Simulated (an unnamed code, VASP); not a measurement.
## Cross-check of PtSe2 between VASP and the unnamed code

Aim: how closely do two programs agree when they are given the same cell, functional and k mesh?

Program: the unnamed code. Level of theory: plane waves, with VASP 6.6.1 beside it; relaxation of cell and atoms at PBEsol. Results are calculated unless marked as measured.

## 1. The structure

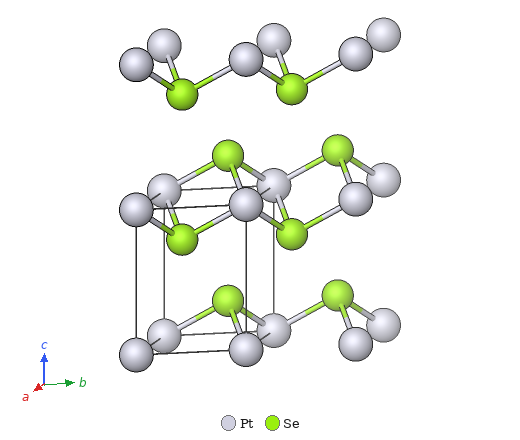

The cell as given, slightly off an axis (platinum light grey, selenium green). 1×2×2 cells are drawn. Bonds to atoms that aren't drawn are left out. Some periodic images of atoms are drawn too.

## 2. VASP: relaxation of cell and atoms, PBEsol

The relaxed volume is the usual yardstick between codes: its relative difference is about their pressure difference at one cell divided by the bulk modulus.

Lines of VASP's logs that name or quote its potential files are left out.

INCAR reads:

```
SYSTEM = PtSe2
PREC = Accurate
ENCUT = 500
EDIFF = 1E-07
NELM = 100
ISMEAR = 1
SIGMA = 0.15
LREAL = .FALSE.
ALGO = Normal
GGA = PS
NBANDS = 17
LASPH = .TRUE.
LORBIT = 11
LWAVE = .FALSE.
LCHARG = .FALSE.
KPAR = 4
IBRION = 2
NSW = 50
ISIF = 3
EDIFFG = -0.002
```

POSCAR reads:

```
PtSe2
1.0
    3.7610114069      0.0000000000      0.0000000000
   -1.8805057034      3.2571314223      0.0000000000
    0.0000000000      0.0000000000      4.8586322289
Pt Se
1 2
Direct
    0.0000000000      0.0000000000      0.0000000000
    0.6666666667      0.3333333333      0.7388887427
    0.3333333333      0.6666666667      0.2611112573
```

KPOINTS reads:

```
Automatic mesh
0
Gamma
12 12 8
0 0 0
```

The projector-augmented-wave data sets are Pt and Se (PBE family, release 64).

Started as:

```sh
$ mpirun -np 4 vasp_std
```

Numbers of over 12 decimals in the logs are rounded to 6 here.

Output:

```text
[banner, memory and clock lines left out]
running    4 mpi-ranks, on    1 nodes
 distrk:  each k-point on    1 cores,    4 groups
 distr:  one band on    1 cores,    1 groups

 POSCAR found type information on POSCAR PtSe
 POSCAR found :  2 types and       3 ions
|                                                                             |
|               ----> ADVICE to this user running VASP <----                  |
|                                                                             |
|     You enforced a specific xc type in the INCAR file but a different       |
|     [... a line on the potential file left out ...]
|     I HOPE YOU KNOW WHAT YOU ARE DOING!                                     |
|                                                                             |

 LDA part: xc-table for (Slater+PW92), standard interpolation
 POSCAR, INCAR and KPOINTS ok, starting setup
 FFT: planning ... GRIDC
 FFT: planning ... GRID_SOFT
 FFT: planning ... GRID
 WAVECAR not read
 entering main loop
       N       E                     dE             d eps       ncg     rms          rms(c)
DAV:   1     0.105708888374E+03    0.10571E+03   -0.99669E+03  4542   0.110E+03
DAV:   2    -0.120616778806E+02   -0.11777E+03   -0.11456E+03  5633   0.215E+02
DAV:   3    -0.167009384501E+02   -0.46393E+01   -0.45743E+01  5384   0.433E+01
DAV:   4    -0.167349221614E+02   -0.33984E-01   -0.33970E-01  5689   0.402E+00
DAV:   5    -0.167352661974E+02   -0.34404E-03   -0.34402E-03  5588   0.384E-01    0.127E+01
DAV:   6    -0.161577807396E+02    0.57749E+00   -0.48549E+00  4528   0.198E+01    0.778E+00
DAV:   7    -0.159311471131E+02    0.22663E+00   -0.91255E-01  4529   0.956E+00    0.382E+00
DAV:   8    -0.159081532707E+02    0.22994E-01   -0.62830E-02  4828   0.170E+00    0.834E-01
DAV:   9    -0.159050142917E+02    0.31390E-02   -0.77721E-03  5069   0.845E-01    0.204E-01
DAV:  10    -0.159050254421E+02   -0.11150E-04   -0.11992E-03  5112   0.216E-01    0.343E-02
DAV:  11    -0.159050251690E+02    0.27307E-06   -0.44295E-05  5771   0.550E-02    0.233E-02
DAV:  12    -0.159050247668E+02    0.40220E-06   -0.33684E-06  4998   0.137E-02    0.425E-03
DAV:  13    -0.159050247679E+02   -0.10557E-08   -0.55747E-07  5822   0.509E-03
   1 F= -.15905025E+02 E0= -.15904981E+02  d E =-.159050E+02
 curvature:   0.00 expect dE= 0.000E+00 dE for cont linesearch  0.000E+00
 trial: gam= 0.00000 g(F)=  0.362E-09 g(S)=  0.170E-06 ort = 0.000E+00 (trialstep = 0.100E+01)
 search vector abs. value=  0.170E-06
 reached required accuracy - stopping structural energy minimisation
```

From OUTCAR (step 2):

```text
ion  position               nearest neighbor table
   1  0.000  0.000  0.000-   2 2.51   3 2.51   3 2.51   2 2.51   2 2.51   3 2.51
   2  0.667  0.333  0.739-   1 2.51   1 2.51   1 2.51
   3  0.333  0.667  0.261-   1 2.51   1 2.51   1 2.51

  LATTYP: Found a hexagonal cell.
 ALAT       =     3.7610114069
 C/A-ratio  =     1.2918419285

 Subroutine GETGRP returns: Found 12 space group operations
 (whereof 12 operations were pure point group operations)

The static configuration has the point symmetry D_3d.

 Found    131 irreducible k-points:

   k-points           NKPTS =    131   k-points in BZ     NKDIM =    131   number of bands    NBANDS=     17

   dimension x,y,z NGX =    28 NGY =   28 NGZ =   36
   dimension x,y,z NGXF=    56 NGYF=   56 NGZF=   72

   ENCUT  =  500.0 eV  36.75 Ry    6.06 a.u.   6.86  6.86  8.86*2*pi/ulx,y,z

   NELECT =      22.0000    total number of electrons

 k-points in reciprocal lattice and weights: Automatic mesh
   0.00000000  0.00000000  0.00000000       0.001
   0.08333333  0.00000000  0.00000000       0.005
   0.16666667  0.00000000  0.00000000       0.005
   0.25000000  0.00000000  0.00000000       0.005
   0.33333333  0.00000000  0.00000000       0.005
   0.41666667  0.00000000  0.00000000       0.005
   0.50000000  0.00000000  0.00000000       0.003
   0.08333333  0.08333333  0.00000000       0.005
   0.16666667  0.08333333  0.00000000       0.010
[...]
0.33333333  0.25000000  0.50000000       0.010
   0.33333333  0.33333333  0.50000000       0.002

 average (electrostatic) potential at core
       1 -68.2459       2 -52.5127       3 -52.5127

 E-fermi :   6.5866

 k-point     1 :       0.0000    0.0000    0.0000
  band No.  band energies     occupation
    ...
      6       2.7132      2.00000
      7       2.7132      2.00000
      8       4.0935      2.00000
      9       5.5481      2.00000
     10       5.5481      2.00000
     11       7.3178     -0.00000
     12       7.7534     -0.00000
     13       7.7534     -0.00000
     14       9.8322      0.00000
     15      10.6246      0.00000
    ...

 k-point     2 :       0.0833    0.0000    0.0000
  band No.  band energies     occupation
    ...
      6       2.6098      2.00000
      7       2.6579      2.00000
      8       3.9256      2.00000
      9       5.2301      2.00000
     10       5.4386      2.00000
     11       6.7911     -0.06605
     12       7.8329     -0.00000
     13       7.9840     -0.00000
     14      10.3727      0.00000
     15      11.0868      0.00000
    ...

 k-point     3 :       0.1667    0.0000    0.0000
  band No.  band energies     occupation
    ...
      7       2.5294      2.00000
      8       3.4798      2.00000
      9       4.7826      2.00000
     10       5.1208      2.00000
     11       6.0111      2.00000
     12       8.0673     -0.00000
     13       8.1440     -0.00000
     14      11.2527      0.00000
     15      11.9578      0.00000
     16      13.3601      0.00000
    ...

  Total        0.0022636      0.0022636      0.0005541      0.0000000      0.0000000     -0.0000000
  in kB        0.0609338      0.0609338      0.0149162      0.0000000      0.0000000     -0.0000000
  external PRESSURE =       0.0455946 kB  Pullay stress =       0.0000000 kB

  energy-cutoff  :      500.00
  volume of cell :       59.52
      direct lattice vectors                 reciprocal lattice vectors
     3.761011407  0.000000000  0.000000000     0.265885926  0.153509311  0.000000000
    -1.880505703  3.257131422  0.000000000     0.000000000  0.307018622  0.000000000
     0.000000000  0.000000000  4.858632229     0.000000000  0.000000000  0.205819241

 POSITION                                       TOTAL-FORCE (eV/Angst)
 -----------------------------------------------------------------------------------
      0.00000      0.00000      0.00000         0.000000      0.000000      0.000000
      1.88051      1.08571      3.58999        -0.000000      0.000000      0.000061
     -0.00000      2.17142      1.26864         0.000000     -0.000000     -0.000061
 -----------------------------------------------------------------------------------
    total drift:                                0.000000     -0.000000      0.000000

  FREE ENERGIE OF THE ION-ELECTRON SYSTEM (eV)
  ---------------------------------------------------
  free  energy   TOTEN  =       -15.9050247679 eV

  energy  without entropy=      -15.9048927600  energy(sigma->0) =      -15.90498077

 reached required accuracy - stopping structural energy minimisation

 total charge
# of ion       s       p       d       tot
------------------------------------------
    1        0.675   0.687   8.033   9.395
    2        1.488   2.209   0.071   3.769
    3        1.488   2.209   0.071   3.769
--------------------------------------------------
tot          3.651   5.105   8.176  16.932

[... 3 further parts left out ...]
```

CONTCAR:

```
PtSe2
   1.00000000000000
     3.7610114068999998    0.0000000000000000    0.0000000000000000
    -1.8805057033999999    3.2571314223000001    0.0000000000000000
     0.0000000000000000    0.0000000000000000    4.8586322289000003
  Pt              Se
     1     2
Direct
     0.0000000000000000    0.0000000000000000    0.0000000000000000
     0.6666666667000030    0.3333333332999970    0.7388887426999986
     0.3333333332999970    0.6666666667000030    0.2611112573000014
```

## 3. The unnamed code: relaxation of cell and atoms, PBEsol

The unnamed code runs on its default PAW (the set named soft_2) files.

The same cell, functional, mesh and smearing now go to the unnamed code, which takes its cutoff from its data sets.

input.yaml reads:

```yaml
crystal:
  lattice:
    - [3.7610114069, 0.0, 0.0]
    - [-1.8805057034, 3.2571314223, 0.0]
    - [0.0, 0.0, 4.8586322289]
  atoms:
    - { symbol: Pt, position: [0.0, 0.0, 0.0] }
    - { symbol: Se, position: [0.6666666667, 0.3333333333, 0.7388887427] }
    - { symbol: Se, position: [0.3333333333, 0.6666666667, 0.2611112573] }
hamiltonian:
  xc: pbesol
  pseudopotentials: { kind: paw }
kpoints:
  mp_grid: { grid: [12, 12, 8] }
scf:
  occupations: { method: methfessel_paxton, width: 0.15 }
relax:
  f_tol: 0.01
  max_steps: 60
  cell: { stress_tol: 0.05 }
output:
  forces: true
  stress: true
```

Started as:

```sh
$ dft run input.yaml --threads 4 --pin off --max-ram 9216MiB --backend cpu --events-out ev --progress --plain --runs-dir out
```

Output:

```text
Engine: dft, aarch64-unknown-linux-gnu
Pseudopotentials: kind: paw
Pseudopotential: Pt, paw, valence charge 18, recommended cutoff 420 eV (normal), Pt.paw
Pseudopotential: Se, paw, valence charge 16, recommended cutoff 420 eV (normal), Se.paw
Functional definition: PBEsol
  exchange = pbesol_x
  correlation = pbesol_c
Crystal: 3 atoms, lattice volume = 59.519 Å³
Basis set: ecut = 420 eV, 1169 PW (Γ), exchange–correlation on 54×54×72 points (8 copies of the dense FFT grid, shifted against one another)
Bands: 30, of which v1, the nominal top of the filled ones, is band 25 counted from 1 (24 counted from 0)
Symmetry: 12 space group operations
Space group: P-3m1 (ITA 164), of the structure as read, at distance tolerance 3.9e-5 Å
k-points: 131 of 1152
Non-local potential: Pt, projectors of the file, l = 0: 3, l = 1: 2, l = 2: 2, l = 3: 1
Non-local potential: Se, projectors of the file, l = 0: 2, l = 1: 2, l = 2: 3, l = 3: 1
PAW form: soft (Blöchl's): semilocal exchange-correlation on the pseudo side does not see the compensation charge
PAW frozen core: Pt, regenerated for the run's functional, and the local potential with it (the file was generated under x = pbe(κ = 0.804, μ = 0.219515), c = pbe(β = 0.066725))
PAW frozen core: Se, regenerated for the run's functional, and the local potential with it (the file was generated under x = pbe(κ = 0.804, μ = 0.219515), c = pbe(β = 0.066725))
PAW one-centre angular grid: Pt, 590 points (default); XC on 64 Gauss nodes
PAW one-centre angular grid: Se, 590 points (default); XC on 64 Gauss nodes
Initial density: superposition of atomic densities (neutral atoms: chi_scale 0, normalization atom), corrected by the library's trained network
Initial wavefunctions: pseudopotential atomic-orbital guess
Functional: x = pbesol(κ = 0.804, μ = 0.123457), c = pbesol(β = 0.046)
SCF iter   1: F=—  HF=-23233.468971 eV  |F-HF|=—  |Δ(HF+E_count)|=         —  Δρ=3.67e-3  dr2=8.36e-3  ethr=1.77e-3  ⟨swp⟩=5.1  Hψ=14808  notcnv=0
preconditioner: auto → LDOS  [metal: Δε(μ)=0.043 eV  Ē_g=10.074 eV  σ=0.150 eV  W_gap=0.24  n_scr=22 (ndim 8)  ℏωp=22.6 eV  f_vac=0.025  D(μ)=0.85/eV (n_scr^D=2)  β→1.0]
SCF iter   2: F=—  HF=-23233.470025 eV  |F-HF|=—  |Δ(HF+E_count)|=   1.05e-3  S|Δr|=    0.00e0  Δρ=2.20e-3  dr2=3.21e-3  ethr=1.67e-5  ⟨swp⟩=2.0  Hψ=8125  notcnv=0
SCF iter   3: F=—  HF=-23233.468406 eV  |F-HF|=—  |Δ(HF+E_count)|=   1.62e-3  S|Δr|=    0.00e0  Δρ=3.53e-4  dr2=1.01e-4  ethr=6.42e-6  ⟨swp⟩=2.0  Hψ=7011  notcnv=0
SCF iter   4: F=—  HF=-23233.468387 eV  |F-HF|=—  |Δ(HF+E_count)|=   1.91e-5  S|Δr|=    0.00e0  Δρ=1.00e-4  dr2=7.52e-6  ethr=2.02e-7  ⟨swp⟩=2.0  Hψ=5902  notcnv=0
SCF iter   5: F=—  HF=-23233.468382 eV  |F-HF|=—  |Δ(HF+E_count)|=   4.75e-6  S|Δr|=    0.00e0  Δρ=2.03e-5  dr2=1.78e-7  ethr=1.50e-8  ⟨swp⟩=2.0  Hψ=5237  notcnv=0
SCF iter   6: F=-23233.468382 eV  HF=-23233.468382 eV  |F-HF|=4.05e-9  |Δ(HF+E_count)|=   1.33e-7  S|Δr|=    0.00e0  Δρ=5.91e-6  dr2=2.07e-8  ethr=2.00e-10  ⟨swp⟩=4.0  Hψ=13862  notcnv=0
SCF 1 converged in 6 iterations: F = -23233.468382 eV  dr2 = 2.07e-8
  greatest PAW one-centre occupation: 1.000 electrons in one spin orbital (limit 2), on the Pt atom at site 0 (counted from 0), in its partial waves of l = 0
relax step   1: F+E_penalty+E_count = -23233.46838242 eV  Δ(F+E_penalty+E_count) = +0.000e0 eV  max|allowed force component| = 1.381e-2 eV/Å  Δτ_max = 0.0000 Å  P = -0.071 GPa  Ω = 59.519 Å³  (6 SCF iters, dr2 threshold 1.00e-7 eV, accepted)
[...]
relax step   2: F+E_penalty+E_count = -23233.46837970 eV  Δ(F+E_penalty+E_count) = +2.729e-6 eV  max|allowed force component| = 1.370e-2 eV/Å  Δτ_max = 0.0030 Å  P = +0.043 GPa  Ω = 59.556 Å³  energy of the carried Pulay correction = -7.721e-6 eV  (5 SCF iters, dr2 threshold 1.75e-8 eV, accepted)
[...]
relax step   3: F+E_penalty+E_count = -23233.46840127 eV  Δ(F+E_penalty+E_count) = -2.157e-5 eV  max|allowed force component| = 6.244e-4 eV/Å  Δτ_max = 0.0014 Å  P = +0.005 GPa  Ω = 59.538 Å³  energy of the carried Pulay correction = -4.042e-6 eV  (4 SCF iters, dr2 threshold 1.46e-8 eV, accepted)
[...]
relax step   4: F+E_penalty+E_count = -23233.46840493 eV  Δ(F+E_penalty+E_count) = -3.655e-6 eV  max|allowed force component| = 6.406e-4 eV/Å  Δτ_max = 0.0000 Å  P = +0.005 GPa  Ω = 59.538 Å³  stress off target by 1.44e-2 GPa  SCF on the basis re-selected at this cell (its energy is not comparable with the rows above)  (4 SCF iters)
basis re-selected at this cell: Δ(F+E_penalty+E_count) = -3.655e-6 eV, ΔP = +0.000 GPa vs the last step (what re-selecting the basis moved, of the pressure what is left beyond the Pulay correction that the steps carried, after the strain that the cell walked since its last selection, with what the two solves' SCF thresholds leave and, on support functions, any second-order correction that the steps lacked; it is no m [...]
SCF converged after 4 iterations
Stability not checked: this state was not tested for a lower state beside it, because cold or Methfessel-Paxton smearing, or corrected tetrahedra, fill the levels in a way that the test cannot read (fill_not_monotonic; see scf.lower_state_search)
Free energy (F): -23233.468405 eV
Harris-Foulkes:  -23233.468405 eV  (|F-HF|=1.46e-11)
Internal energy: -23233.468255 eV  (E = F + TS)
E sigma→0 (E₀):  -23233.468368 eV
Entropy (-TS):   -0.000150 eV (-0.050 meV/atom)
Fermi energy:    13.505921 eV
--- Per-component energies (eV) ---
  E_band       = -947.272817
  E_kinetic    = 874.622872
  E_local      = -6545.574729  (includes V_loc(G=0)·N_el)
  E_nonlocal   = -980.510212
  E_hartree    = 3031.133701
  E_xc         = -467.333211
  E_vxc        = -499.098815  (∫ρ·V_xc dr)
  E_paw        = -13053.774742  (= ΣΔE_a)
  E_vpaw       = 141.021719  (= ΣTr[D̂ρ^β])
  E_aug_tail   = -0.001031  (compensation charges beyond the density's cutoff)
  E_ewald      = -6094.334785
  E_core_change = 2.303882  (= ΣΔE_core)
  E_smearing   = -0.000150  (= −TS)
  E_closure    = 0.000000  (closes the sum)
  Σ components = -23233.468405   (vs F -23233.468405, Δ=0.00e0)
--- Forces (eV/Å), atoms counted from 1 ---
  atom   1  Pt     0.00000000    -0.00000000     0.00000000
  atom   2  Se     0.00000000    -0.00000000    -0.00064060
  atom   3  Se    -0.00000000     0.00000000     0.00064060
  max |Σ_I F_I| component: 2.31e-18 eV/Å
--- Stress (GPa, compression-positive) ---
        0.000308      -0.000000       0.000000
       -0.000000       0.000308       0.000000
        0.000000       0.000000       0.014408
  P = ⅓ Tr σ = 0.0050 GPa (0.050 kbar)
--- Relaxed structure (3 steps of the walk, 3 accepted, 1 SCFs on fresh bases) ---
  F+E_penalty+E_count = -23233.46840493 eV   max|allowed force component| = 6.406e-4 eV/Å   (the final SCF, on the basis selected at the relaxed cell)
  cell:  # Å, volume = 59.5385 Å³
    - [3.760403, -2.886282403284287e-11, 0]
    - [-1.880201, 3.256604, 0]
    - [0, 0, 4.861814]
  atoms:
    - { symbol: Pt, position: [0, 0, 0] }
    - { symbol: Se, position: [0.666667, 0.333333, 0.739223] }
    - { symbol: Se, position: [0.333333, 0.666667, 0.260777] }
```

Wall time 11 s (4 threads of Arm Neoverse V1, shared host); peak memory 0.51 GiB.

## 4. Side by side

Known differences besides the PAW data sets themselves: both relaxations stop at a tolerance, which leaves soft axes loose, and VASP keeps its plane-wave basis; the data sets hold 50 valence electrons in the unnamed code (default PAW (the set named soft_2) files) and 22 in VASP; the cutoff is 420 eV in the unnamed code and 500 eV in VASP; the unnamed code makes its cores anew for this functional, VASP keeps those of its PBE data sets; the unnamed code adds a Pulay correction to the stress that steers its cell, VASP none. Total energies have different zeros and are not compared.

Both answers:

```
                                         quantity  unnamed  VASP  difference
                                      volume (Å³)   59.54  59.52     +0.03 %
edge a after relaxation, in the typed setting (Å)   3.760  3.761     -0.02 %
edge c after relaxation, in the typed setting (Å)   4.862  4.859     +0.07 %
```

The walks stopped with 0.01 GPa left in the unnamed code and 0.00 GPa in VASP; each walk ends within a tolerance, so the volume difference is uncertain by about these residues over the bulk modulus, most in soft cells.

## 5. Summary of results

```json
{"difference in edge c after relaxation, in the typed setting (relaxation of cell and atoms, PBEsol)": "0.066 %"}
```

The difference in edge c after relaxation, in the typed setting is 0.066 % (relaxation of cell and atoms, PBEsol), within the 1.2 % picked in this series as the mark of a large difference, as far as the stopping tolerances let one tell. How closely two codes agree says nothing of how well the functional describes the real material.

[Lines on the potential files, build, host, timing and source positions are cut from VASP's logs without a mark.]

[Logs are printed without paths, hosts, clocks, repeated set-up lines and the standing remarks that a program may print on its own settings, such as how far it seeks lower states.]

[Hosts, paths, dates, database ids (printed as entryN), source tags and the programs' standing remarks are cut or masked in the printed files.]
